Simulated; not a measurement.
**V_N (site 1) (+1) in a 24-atom cell of Al2GaN3 (Cm)**

Aim: the structure, spin and electronic states of V_N (site 1) in Al2GaN3 (Cm) with charge +1. The model is a cell of 24 host atoms with 1 N taken out.

Program: an electronic-structure code. Level of theory: plane-wave PAW DFT, LDA; relaxation and single points of a defect supercell at fixed charge in a uniform background. Results are calculated unless marked as measured.

**1. The starting structure**

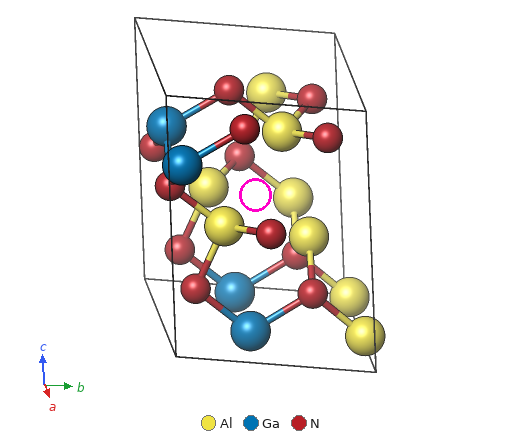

Start, viewed slightly off an axis; aluminium yellow, gallium blue, nitrogen red. A ring marks the centre wherever it is empty. Some periodic images of atoms are drawn too.

The cell holds 23 atoms: 8 Al, 4 Ga and 11 N. Its edges and angles: a = 6.218 Å, b = 5.903 Å, c = 7.359 Å, α = 104.3°, β = 90.0°, γ = 105.3°. It derives from Al2GaN3 (space group Cm). Nearest the centre at fractional (0.409, 0.637, 0.515): Al2 at 1.89 Å, Al3 at 1.89 Å, Al14 at 1.89 Å, Al1 at 1.90 Å, N9 at 3.06 Å, N11 at 3.06 Å, N23 at 3.06 Å, N10 at 3.08 Å. The cell carries charge +1.

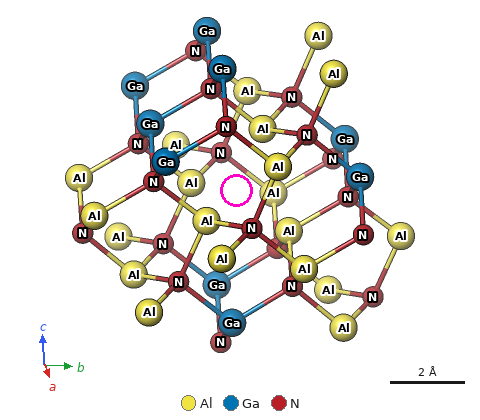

The atoms within 5 Å of the centre. A ring marks the centre wherever it is empty.

Structure file:

```xyz
23
Lattice="0.0000 -6.2183 0.0000 -5.6950 1.5546 -0.0004 1.8810 0.0000 -7.1143" Properties=species:S:1:pos:R:3 pbc="T T T"
Al   -4.3275   -1.5546   -2.7693
Al   -2.9686   -1.5546   -5.5263
Al   -1.7051    0.0000   -3.1628
Al   -0.4033   -1.5546   -0.8039
Ga   -3.0473    0.0000   -0.4098
Ga    0.1088   -1.5546   -5.1355
N    -1.3349    0.0000   -1.3155
N    -3.8839    0.0000   -6.0640
N    -1.3141   -1.5546   -6.4161
N    -0.0231    0.0000   -4.0197
N    -4.4514    0.0000   -1.7274
Al   -4.3275   -4.6637   -2.7693
Al   -2.9686   -4.6637   -5.5263
Al   -1.7051   -3.1091   -3.1628
Al   -0.4033   -4.6637   -0.8039
Ga   -3.0473   -3.1091   -0.4098
Ga    0.1088   -4.6637   -5.1355
N    -1.3349   -3.1091   -1.3155
N    -3.8839   -3.1091   -6.0640
N    -2.6570   -4.6637   -3.6645
N    -1.3141   -4.6637   -6.4161
N    -0.0231   -3.1091   -4.0197
N    -4.4514   -3.1091   -1.7274
```

Screening for the image-charge correction: ε∞ = principal values (4.83, 4.83, 5.02), ε0 = principal values (8.52, 8.52, 9.75), computed on the host (DFPT, PBEsol, on the LDA cell), and a cell off the functional's own equilibrium shifts the ionic part.

The cell's shortest repeat is 5.9 Å.

**2. Relaxation, LDA**

Each atom starts 0.05 Å or so off its site in a random direction. Forces are taken at one point at (¼, ¼, ¼). The cell holds 1 electron fewer than the neutral one, with a uniform background that keeps it neutral on the whole.

Contents of qp1.relax/input.yaml:

```yaml
crystal:
  lattice:
    - [0.0, -3.10914157, 0.0]
    - [-5.69501516, 1.55457079, -0.00036907]
    - [1.88096901, 0.0, -7.11426901]
  atoms:
    - { symbol: Al, position: [0.94421596, 0.88843192, 0.38921892] }
    - { symbol: Al, position: [0.88890255, 0.7778051, 0.77675558] }
    - { symbol: Al, position: [0.22311025, 0.4462205, 0.4445414] }
    - { symbol: Al, position: [0.55406818, 0.10813635, 0.11298589] }
    - { symbol: Ga, position: [0.27704601, 0.55409203, 0.05757506] }
    - { symbol: Ga, position: [0.60965298, 0.21930596, 0.72185229] }
    - { symbol: "N", position: [0.14773427, 0.29546855, 0.18489587] }
    - { symbol: "N", position: [0.48174793, 0.96349585, 0.85231722] }
    - { symbol: "N", position: [0.8183308, 0.6366616, 0.51505483] }
    - { symbol: "N", position: [0.76430855, 0.52861709, 0.90184005] }
    - { symbol: "N", position: [0.09533798, 0.19067595, 0.56500342] }
    - { symbol: "N", position: [0.43090955, 0.86181909, 0.24276046] }
  supercell: [2, 1, 1]
  defects: [{ vacancy: 8 }]
total_charge: 1
basis:
  ecutwfc: 420
  xc_grid: 2
hamiltonian:
  xc: lda
  pseudopotentials: { kind: paw, paw: { folder: soft_1 }, xc_functional: pbe }
kpoints:
  mp_grid: { grid: [1, 1, 1], shift: [0.25, 0.25, 0.25] }
scf:
  occupations: { method: fixed }
  max_iter: 60
output:
  forces: true
  charged_corrections:
    epsilon: [[4.98, 0.0, -0.08], [0.0, 4.83, 0.0], [-0.08, 0.0, 4.87]]
    static_epsilon: [[9.47, 0.0, -0.51], [0.0, 8.52, 0.0], [-0.51, 0.0, 8.8]]
relax:
  f_tol: 0.02
  max_steps: 80
  random_displacement: { amplitude: 0.05, seed: 66 }
checkpoint:
  write: "../qp1.relax.run"
  compress: false
  write_wavefunctions: true
  write_every: 100000
```

Run with:

```sh
$ dft run input.yaml --threads 8 --pin off --max-ram 15073MiB --backend cpu --events-out ev --progress --plain --runs-dir out
```

Numbers of over 12 decimals in the logs are rounded to 6 here.

The program printed:

```text
[... repeated set-up lines and file paths are left out, and long positions are rounded to six places ...]
Engine: dft, aarch64-unknown-linux-gnu
Pseudopotentials: kind: paw
Pseudopotential: Al, paw, valence charge 3, recommended cutoff 420 eV (normal), soft_1/Al.paw
Pseudopotential: Ga, paw, valence charge 13, recommended cutoff 420 eV (normal), soft_1/Ga.paw
Pseudopotential: N, paw, valence charge 5, recommended cutoff 420 eV (normal), soft_1/N.paw
Functional definition: SPW92
  exchange = slater_x
  correlation = pw_c
Crystal: 23 atoms, lattice volume = 251.943 Å³
Basis set: ecut = 420 eV, 4951 PW (Γ), exchange–correlation on 90×80×100 points (8 copies of the dense FFT grid, shifted against one another)
Bands: 88, of which v1, the nominal top of the filled ones, is band 65 counted from 1 (64 counted from 0)
Symmetry: 1 space group operations
k-points: 1
Non-local potential: Al, projectors of the file, l = 0: 2, l = 1: 2, l = 2: 1
Non-local potential: Ga, projectors of the file, l = 0: 2, l = 1: 2, l = 2: 3, l = 3: 1
Non-local potential: N, projectors of the file, l = 0: 2, l = 1: 2, l = 2: 1
PAW form: soft (Blöchl's): semilocal exchange-correlation on the pseudo side does not see the compensation charge
PAW frozen core: Al, regenerated for the run's functional, and the local potential with it (the file was generated under x = pbe(κ = 0.804, μ = 0.219515), c = pbe(β = 0.066725))
PAW frozen core: Ga, regenerated for the run's functional, and the local potential with it (the file was generated under x = pbe(κ = 0.804, μ = 0.219515), c = pbe(β = 0.066725))
PAW frozen core: N, regenerated for the run's functional, and the local potential with it (the file was generated under x = pbe(κ = 0.804, μ = 0.219515), c = pbe(β = 0.066725))
PAW one-centre angular grid: Al, 110 points (default); XC on 64 Gauss nodes
PAW one-centre angular grid: Ga, 590 points (default); XC on 64 Gauss nodes
PAW one-centre angular grid: N, 110 points (default); XC on 64 Gauss nodes
Initial density: superposition of atomic densities (chi_scale 0.1, normalization cell, long waves kept (reshape's long-wave potential 0.22 eV rms))
Initial wavefunctions: pseudopotential atomic-orbital guess
Functional: x = slater, c = lda
SCF iter   1: F=—  HF=-23094.597954 eV  |F-HF|=—  |Δ(HF+E_count)|=         —  Δρ=1.39e-1  dr2=5.03e1  ethr=3.10e-3  ⟨swp⟩=5.0  Hψ=264  notcnv=0  defer=21
preconditioner: auto → Resta (q_TF=auto, 2.443 Å⁻¹)  ε∞=3.6  [insulator: Δε(μ)=3.561 eV  Ē_g=16.428 eV  n_scr=62 (ndim 8)  ℏωp=26.7 eV  f_vac=0.000  ε∞_Penn≈3.6]
SCF iter   2: F=—  HF=-23079.400766 eV  |F-HF|=—  |Δ(HF+E_count)|=    1.52e1  Δρ=4.91e-2  dr2=4.21e0  ethr=3.10e-3  ⟨swp⟩=3.0  Hψ=170  notcnv=0  defer=20
SCF iter   3: F=—  HF=-23077.857765 eV  |F-HF|=—  |Δ(HF+E_count)|=    1.54e0  Δρ=2.16e-2  dr2=9.93e-1  ethr=3.10e-3  ⟨swp⟩=2.0  Hψ=98  notcnv=0  defer=21
SCF iter   4: F=—  HF=-23077.488916 eV  |F-HF|=—  |Δ(HF+E_count)|=   3.69e-1  Δρ=3.96e-3  dr2=2.86e-2  ethr=7.64e-4  ⟨swp⟩=2.0  Hψ=127  notcnv=0  defer=21
SCF iter   5: F=—  HF=-23077.495780 eV  |F-HF|=—  |Δ(HF+E_count)|=   6.86e-3  Δρ=2.88e-3  dr2=1.85e-2  ethr=2.20e-5  ⟨swp⟩=2.0  Hψ=163  notcnv=0  defer=21
SCF iter   6: F=—  HF=-23077.491846 eV  |F-HF|=—  |Δ(HF+E_count)|=   3.93e-3  Δρ=3.35e-4  dr2=3.08e-4  ethr=1.42e-5  ⟨swp⟩=2.0  Hψ=138  notcnv=0  defer=21
SCF iter   7: F=—  HF=-23077.491891 eV  |F-HF|=—  |Δ(HF+E_count)|=   4.47e-5  Δρ=2.04e-4  dr2=1.00e-4  ethr=2.37e-7  ⟨swp⟩=2.0  Hψ=135  notcnv=0  defer=21
SCF iter   8: F=-23077.491873 eV  HF=-23077.491877 eV  |F-HF|=4.30e-6  |Δ(HF+E_count)|=   1.37e-5  Δρ=6.35e-5  dr2=9.25e-6  ethr=7.69e-9  ⟨swp⟩=3.0  Hψ=292  notcnv=0
SCF 1 converged in 8 iterations: F = -23077.491873 eV  dr2 = 9.25e-6
  greatest PAW one-centre occupation: 0.996 electrons in one spin orbital (limit 2), on the Ga atom at site 5 (counted from 0), in its partial waves of l = 2
relax step   1: F+E_penalty+E_count = -23077.49187284 eV  Δ(F+E_penalty+E_count) = +0.000e0 eV  max|allowed force component| = 1.728e0 eV/Å  Δτ_max = 0.0000 Å  (8 SCF iters, dr2 threshold 1.00e-5 eV, accepted)
[... the SCF cycles and remarks between the steps are left out from here to the last step ...]
relax step   2: F+E_penalty+E_count = -23077.94999822 eV  Δ(F+E_penalty+E_count) = -4.581e-1 eV  max|allowed force component| = 1.166e0 eV/Å  Δτ_max = 0.0873 Å  (6 SCF iters, dr2 threshold 1.00e-4 eV, accepted)
relax step   3: F+E_penalty+E_count = -23078.20147936 eV  Δ(F+E_penalty+E_count) = -2.515e-1 eV  max|allowed force component| = 1.106e-1 eV/Å  Δτ_max = 0.0473 Å  (5 SCF iters, dr2 threshold 8.49e-5 eV, accepted)
relax step   4: F+E_penalty+E_count = -23078.20134884 eV  Δ(F+E_penalty+E_count) = +1.305e-4 eV  max|allowed force component| = 8.444e-2 eV/Å  Δτ_max = 0.0168 Å  (6 SCF iters, dr2 threshold 7.64e-7 eV, rejected (line search))
relax step   5: F+E_penalty+E_count = -23078.20148770 eV  Δ(F+E_penalty+E_count) = -8.346e-6 eV  max|allowed force component| = 1.107e-1 eV/Å  Δτ_max = 0.0000 Å  (7 SCF iters, accepted)
relax step   6: F+E_penalty+E_count = -23078.20132312 eV  Δ(F+E_penalty+E_count) = +1.646e-4 eV  max|allowed force component| = 8.555e-2 eV/Å  Δτ_max = 0.0169 Å  (6 SCF iters, dr2 threshold 7.66e-7 eV, rejected (line search))
relax step   7: F+E_penalty+E_count = -23078.20398619 eV  Δ(F+E_penalty+E_count) = -2.498e-3 eV  max|allowed force component| = 2.843e-2 eV/Å  Δτ_max = 0.0084 Å  (6 SCF iters, accepted)
SCF iter   1: F=—  HF=-23078.204213 eV  |F-HF|=—  |Δ(HF+E_count)|=         —  Δρ=2.97e-4  dr2=1.30e-4  ethr=1.25e-6  ⟨swp⟩=4.0  Hψ=194  notcnv=0  defer=21
SCF iter   2: F=—  HF=-23078.204174 eV  |F-HF|=—  |Δ(HF+E_count)|=   3.85e-5  Δρ=1.50e-4  dr2=3.56e-5  ethr=1.00e-7  ⟨swp⟩=1.0  Hψ=96  notcnv=0  defer=18
SCF iter   3: F=—  HF=-23078.204153 eV  |F-HF|=—  |Δ(HF+E_count)|=   2.12e-5  Δρ=4.09e-5  dr2=3.95e-6  ethr=2.74e-8  ⟨swp⟩=2.0  Hψ=125  notcnv=0  defer=17
SCF iter   4: F=—  HF=-23078.204152 eV  |F-HF|=—  |Δ(HF+E_count)|=   8.75e-7  Δρ=1.09e-5  dr2=2.39e-7  ethr=3.04e-9  ⟨swp⟩=2.0  Hψ=133  notcnv=0  defer=17
SCF iter   5: F=-23078.204152 eV  HF=-23078.204152 eV  |F-HF|=1.61e-8  |Δ(HF+E_count)|=   3.76e-8  Δρ=2.65e-6  dr2=1.85e-8  ethr=7.69e-11  ⟨swp⟩=4.0  Hψ=226  notcnv=0
SCF 8 converged in 5 iterations: F = -23078.204152 eV  dr2 = 1.85e-8
relax step   8: F+E_penalty+E_count = -23078.20415233 eV  Δ(F+E_penalty+E_count) = -1.661e-4 eV  max|allowed force component| = 6.149e-3 eV/Å  Δτ_max = 0.0023 Å  (5 SCF iters, accepted)
NSCF: frozen V_eff on 1 k-points
the band table was solved once a step of the walk had ended and its energy, with any forces and stress, was formed, with the checks that follow a solve (479 applications of the Hamiltonian). They found nothing against the state; [...]
SCF converged after 5 iterations
Free energy (F): -23078.204152 eV
Harris-Foulkes:  -23078.204152 eV  (|F-HF|=1.61e-8)
Internal energy: -23078.204152 eV  (E = F + TS)
E sigma→0 (E₀):  -23078.204152 eV
Fermi energy:    7.973538 eV
--- Per-component energies (eV) ---
  E_band       = 5.661050
  E_kinetic    = 2072.313982
  E_local      = -9944.013557  (includes V_loc(G=0)·N_el)
  E_nonlocal   = 129.312636
  E_hartree    = 5490.687909
  E_xc         = -1200.659418
  E_vxc        = -1289.073217  (∫ρ·V_xc dr)
  E_paw        = -12555.425919  (= ΣΔE_a)
  E_vpaw       = -1944.262973  (= ΣTr[D̂ρ^β])
  E_aug_tail   = 0.008125  (compensation charges beyond the density's cutoff)
  E_ewald      = -7078.668053
  E_core_change = 8.240142  (= ΣΔE_core)
  E_smearing   = -0.000000  (= −TS)
  E_closure    = -0.000000  (closes the sum)
  E_deformation_potential = 17.487969  (in the stress; not in F)
  Σ components = -23078.204152   (vs F -23078.204152, Δ=0.00e0)
--- Forces (eV/Å), atoms counted from 1 ---
  atom   1  Al    -0.00376328    -0.00218706    -0.00257201
  atom   2  Al    -0.00091972     0.00359240    -0.00023416
  atom   3  Al    -0.00131851     0.00061295     0.00074282
  atom   4  Al    -0.00038686     0.00116208     0.00034753
  atom   5  Ga     0.00254097     0.00091384     0.00091311
  atom   6  Ga    -0.00062868     0.00249693     0.00424538
  atom   7  N      0.00052525    -0.00148756    -0.00115470
  atom   8  N     -0.00021424    -0.00263000    -0.00091923
  atom   9  N      0.00016927    -0.00343829     0.00004384
  atom  10  N      0.00107072    -0.00136881    -0.00090217
  atom  11  N     -0.00130731     0.00517501    -0.00033965
  atom  12  Al     0.00157213    -0.00204320    -0.00053612
  atom  13  Al     0.00011742     0.00267399    -0.00007793
  atom  14  Al    -0.00186322     0.00207485    -0.00289822
  atom  15  Al    -0.00193990     0.00021842     0.00134787
  atom  16  Ga     0.00035238     0.00111011     0.00041553
  atom  17  Ga    -0.00105714     0.00305246     0.00027991
  atom  18  N     -0.00020438    -0.00260808     0.00238579
  atom  19  N      0.00156471    -0.00289251    -0.00075635
  atom  20  N     -0.00055349    -0.00154301    -0.00078381
  atom  21  N      0.00088664    -0.00614748     0.00061874
  atom  22  N      0.00378657    -0.00128849     0.00023366
  atom  23  N      0.00157076     0.00458438    -0.00043026
  max |Σ_I F_I| component: 3.29e-5 eV/Å
--- Charged-cell corrections in eV (Makov–Payne, q = +1.000 e, ε = [[9.470, 0.000, -0.510], [0.000, 8.520, 0.000], [-0.510, 0.000, 8.800]]) ---
  F (periodic)     = -23078.204152  (uncorrected; the corrections below are reported, never added to it)
  E_corr1          = +0.359314  (monopole, q²α_M/2ε̄L, of the cell on which ε is isotropic)
  F Makov-Payne    = -23077.844838  (F + E_corr1; no measured alignment; for a localised charge, not one spread in a band: unchecked)
  no potential alignment in this run, which stands beside a crystal: run the host's input off dft write-host-input, and read the two finished runs by dft place-levels (neither reads a slab, a wire or a sheet, whose cell leaves a vacuum)
--- Band table (eV) ---
  k-point 0: bands = ["-7.1413", "-6.9023", "-6.7649", "-6.5585", [... 80 left out ...] "16.6055", "16.7304", "16.8841", "17.1146"]
--- Relaxed structure (8 steps of the walk, 6 accepted, 0 SCFs on fresh bases) ---
  F+E_penalty+E_count = -23078.20415233 eV   max|allowed force component| = 6.149e-3 eV/Å
  atoms:
    - { symbol: Al, position: [0.473450, 0.898976, 0.381372] }
    - { symbol: Al, position: [0.447726, 0.782719, 0.783532] }
    - { symbol: Al, position: [0.102708, 0.441403, 0.440990] }
    - { symbol: Al, position: [0.276712, 0.108594, 0.111867] }
    - { symbol: Ga, position: [0.138844, 0.553876, 0.054449] }
    - { symbol: Ga, position: [0.302982, 0.219066, 0.721181] }
    - { symbol: N, position: [0.074687, 0.297650, 0.183572] }
    - { symbol: N, position: [0.242196, 0.963958, 0.850599] }
    - { symbol: N, position: [0.383743, 0.528376, 0.898901] }
    - { symbol: N, position: [0.048341, 0.193044, 0.563322] }
    - { symbol: N, position: [0.213465, 0.860135, 0.241358] }
    - { symbol: Al, position: [0.972171, 0.890333, 0.387814] }
    - { symbol: Al, position: [0.946010, 0.777441, 0.777288] }
    - { symbol: Al, position: [0.615457, 0.444835, 0.442582] }
    - { symbol: Al, position: [0.777611, 0.109324, 0.111105] }
    - { symbol: Ga, position: [0.639512, 0.552819, 0.055140] }
    - { symbol: Ga, position: [0.806953, 0.221060, 0.721664] }
    - { symbol: N, position: [0.573870, 0.296517, 0.185510] }
    - { symbol: N, position: [0.744735, 0.964810, 0.850851] }
    - { symbol: N, position: [0.909717, 0.640606, 0.514827] }
    - { symbol: N, position: [0.883125, 0.528463, 0.900814] }
    - { symbol: N, position: [0.546534, 0.190743, 0.565123] }
    - { symbol: N, position: [0.713598, 0.860526, 0.241671] }
```

Run time: 4 s. Hardware: 8 threads of Arm Neoverse V2, shared host; peak memory 0.4 GiB.

Step by step:

```tsv
step	energy less that of the first step (eV)	largest force component (eV/Å)
1	0.0000	1.7279
2	-0.4581	1.1655
3	-0.7096	0.1106
4	-0.7095	0.0844
5	-0.7096	0.1107
6	-0.7095	0.0855
7	-0.7121	0.0284
8	-0.7123	0.0061
```

Relaxation steps 4, 6 were tried and not accepted.

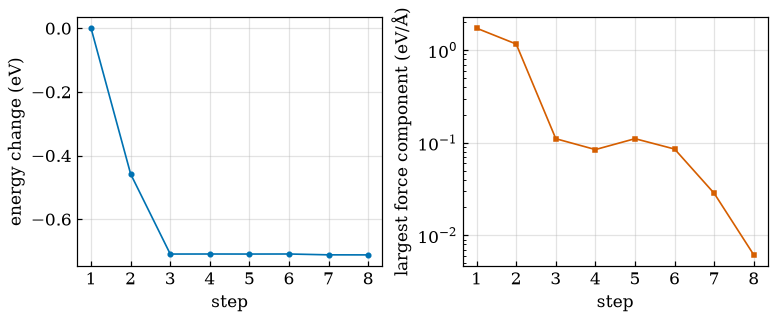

Energy and largest force along the relaxation.

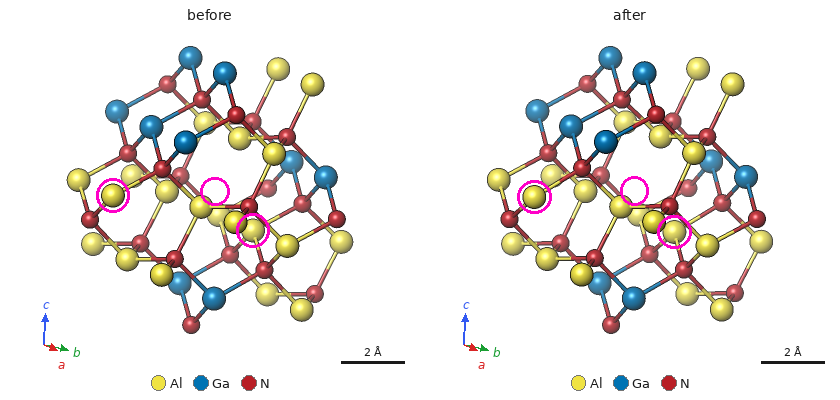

Before and after: the atoms that start within 5 Å of the centre. Al1, which moves most, is ringed if it is among them. A ring with no atom in it marks the empty centre.

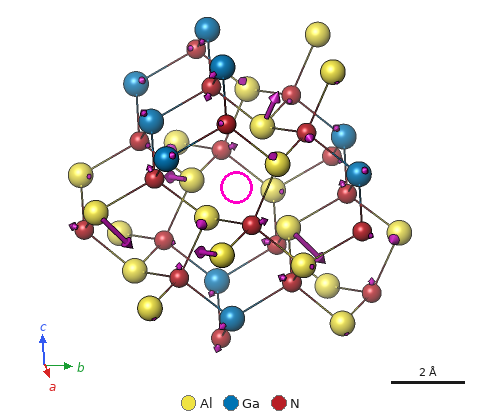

Displacements in the relaxation from the typed sites near the centre, exaggerated, the mean shift taken out; the longest in the cell stands for 0.08 Å. A ring marks the centre wherever it is empty.

The atoms that moved most (Å, from the sites as typed, ahead of the random displacement, the mean shift of all atoms taken out):

```tsv
atom	dx	dy	dz	length
Al1	-0.067	0.009	0.047	0.083
Al2	-0.008	-0.012	-0.057	0.059
Al3	0.028	0.048	0.016	0.058
Al14	0.012	-0.026	0.005	0.029
N19	-0.003	-0.021	0.001	0.021
Al13	0.011	-0.009	-0.013	0.019
N11	0.014	0.011	0.001	0.018
N20	-0.015	0.003	-0.007	0.017
```

The relaxed structure:

```xyz
23
Lattice="0.0000 -6.2183 0.0000 -5.6950 1.5546 -0.0004 1.8810 0.0000 -7.1143" Properties=species:S:1:pos:R:3 pbc="T T T"
Al   -4.4023   -1.5465   -2.7135
Al   -2.9838   -1.5673   -5.5745
Al   -1.6843    0.0475   -3.1375
Al   -0.4080   -1.5519   -0.7959
Ga   -3.0519   -0.0023   -0.3876
Ga    0.1089   -1.5435   -5.1308
N    -1.3498   -0.0017   -1.3061
N    -3.8898   -0.0075   -6.0517
N    -1.3183   -1.5648   -6.3952
N    -0.0398   -0.0005   -4.0077
N    -4.4445    0.0098   -1.7174
Al   -4.3410   -4.6611   -2.7593
Al   -2.9655   -4.6740   -5.5301
Al   -1.7009   -3.1356   -3.1488
Al   -0.4136   -4.6655   -0.7905
Ga   -3.0446   -3.1173   -0.3925
Ga    0.0985   -4.6742   -5.1342
N    -1.3397   -3.1075   -1.3199
N    -3.8942   -3.1311   -6.0535
N    -2.6799   -4.6610   -3.6629
N    -1.3152   -4.6700   -6.4088
N    -0.0233   -3.1020   -4.0205
N    -4.4461   -3.0996   -1.7196
```

The largest force component ends at 0.0061 eV/Å, within the tolerance of 0.02 eV/Å. The energy fell by 0.71 eV, counted from the randomly displaced start.

The atoms nearest to the centre after the run:

```tsv
atom	distance (Å)
Al14	1.918
Al2	1.938
Al3	1.947
Al1	1.988
N9	3.041
N23	3.061
N10	3.063
N11	3.071
N22	3.075
N8	3.100
N18	3.105
N20	3.107
N7	3.112
N19	3.118
Ga6	3.131
```

(Part 1 of 2 ends here.)

[Logs are printed without paths, hosts, clocks, repeated set-up lines and the standing remarks that a program may print on its own settings, such as how far it seeks lower states.]

[Hosts, paths, dates, database ids (printed as entryN), source tags and the programs' standing remarks are cut or masked in the printed files.]

[A defect's name tells the site on which it was built; relaxed atoms can leave that site.]

[For some hosts the program warned that the k-mesh of the response run may be too coarse for force constants and the static dielectric constant; such warnings are not shown here.]
